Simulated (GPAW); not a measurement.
# The band structure of K₂S

K₂S in the cubic space group Fm3̄m; a = 7.391 Å. The plot shows bands taken from a PBE calculation by GPAW (a plane-wave cutoff of 450 eV). Dots are the computed points. Zero is the top of the valence band.

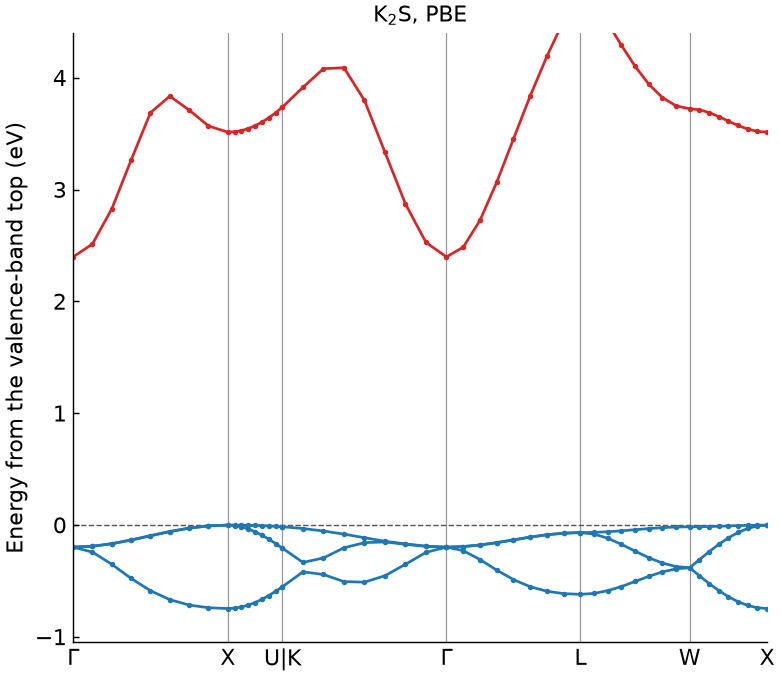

Along this path the valence-band top lies at X and the conduction-band bottom at Γ. That makes an indirect gap of 2.40 eV. Vertical transitions start at 2.60 eV, at Γ. The uppermost set of filled bands, three in number, spans 0.7 eV on these lines. Gaps from PBE tend to fall short of measured ones, often by a third or more.

Wall times in the study that this comes from, which may hold more runs than are used here (GPAW, PBE, K2S, 3 atoms, cutoff 450 eV), all on 4 MPI ranks of Arm Neoverse V2, shared host:

| run | k-mesh | wall time |
| --- | --- | --- |
| SCF | 6×6×6 | 9.1 s |
| bands | – | 25 s |

Each time is that of one step. Some steps read the files of earlier runs, which need not all be listed here.
